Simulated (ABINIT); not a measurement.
# The band structure of Li₂NH

Li₂NH in the trigonal space group R3m, with a = 3.603 Å and c = 9.097 Å. These bands were computed with PBEsol in ABINIT (a plane-wave cutoff of 980 eV). Dots are the computed points. Zero is the top of the valence band.

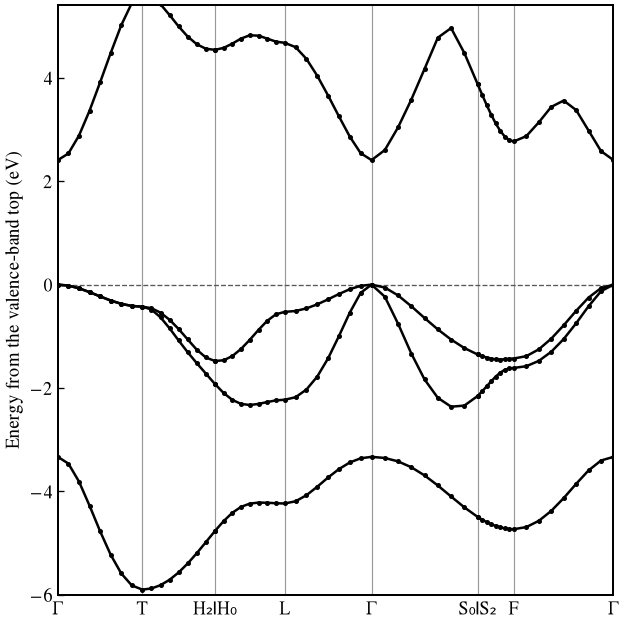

**Where on the path does the valence band peak?** At Γ.

**Where is the bottom of the conduction band?** At Γ.

**Is the gap on this path direct, and how large is it?** Direct, 2.41 eV.

Gaps from PBEsol tend to fall short of measured ones, often by a third or more. The run says nothing on whether this crystal structure is the stable one.

Wall times in the study that this comes from, which may hold more runs than are used here (ABINIT, PBEsol, Li2HN, 4 atoms, cutoff 36 Ha), all on 1 thread of Intel Xeon Platinum 8559C (Emerald Rapids), shared host:

| run | k-mesh | wall time |
| --- | --- | --- |
| SCF | 8×8×8 | 50 s |
| bands | – | 17 s |

Each time is that of one step. Some steps read the files of earlier runs, which need not all be listed here.
